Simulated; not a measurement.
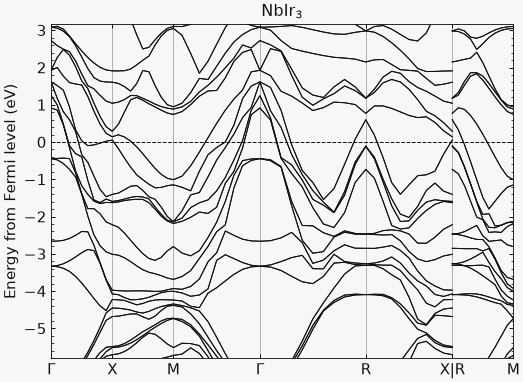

Band structure. Energies are counted from the Fermi level.

System: NbIr3, space group Pm-3m (No. 221), 4 atoms in the cell, NbIr3 type; a = 3.89 Å, b = 3.89 Å, c = 3.89 Å, α = 90.00°, β = 90.00°, γ = 90.00°.

Level of theory: DFT PBE, spin-orbit coupling, plane waves, PAW, 6×6×6 k mesh, 420 eV cutoff.

> Does this material conduct, going by its bands?

A metal: 10 spinor bands cross the Fermi level along this path (the two partners of a degenerate pair count as two).

> Which levels at Γ lie nearest to the Fermi level?

At Γ the nearest levels lie 0.45 eV below and 0.91 eV above the Fermi level.

> On which lines of the path do bands cross the Fermi level?

Bands cross the Fermi level on every line of the path.

The cell is at 8 GPa in this functional.

Cost: the PBE single point with spin-orbit coupling behind this (4 atoms in its input) needed 18 s of wall time on 8 threads of Intel Xeon at 2.7 GHz, with a peak memory of 1.1 GiB. The host was shared, so the time is rough. The program was a development build.
